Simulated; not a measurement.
# SrSi: crystal structure

SrSi, orthorhombic, space group Cmcm (No. 63), a = 4.703 Å, b = 11.115 Å and c = 3.965 Å. The picture shows the structure after relaxing cell and atoms with LDA.

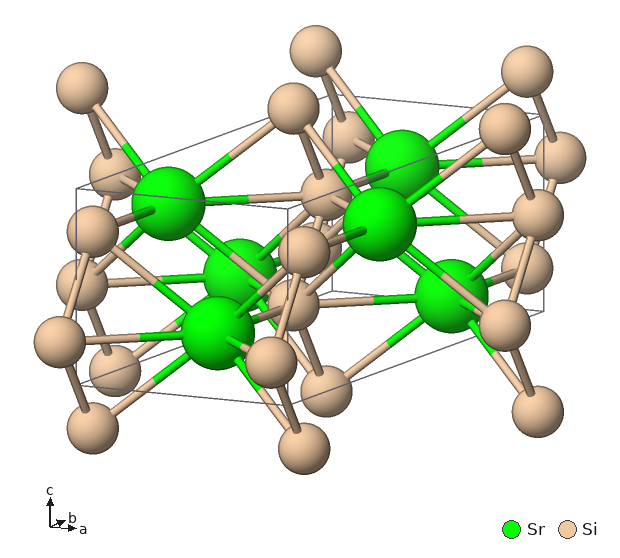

The frame is the conventional cell. Atoms beyond the cell are drawn where they complete the neighbours of those inside.

Around each Sr lie seven Si, 3.19–3.29 Å away. Each Si is bound to two Si and seven Sr. Taken together, the bonds run through the whole crystal in three dimensions.

The conventional cell holds 4 formula units in 207.3 Å³, which makes a density of 3.71 g/cm³.

Measured cost: 20 s on 4 threads of Arm Neoverse V1, shared host (cell relaxation, LDA, SrSi, 4 atoms, k-mesh 8×8×10, cutoff 420 eV).
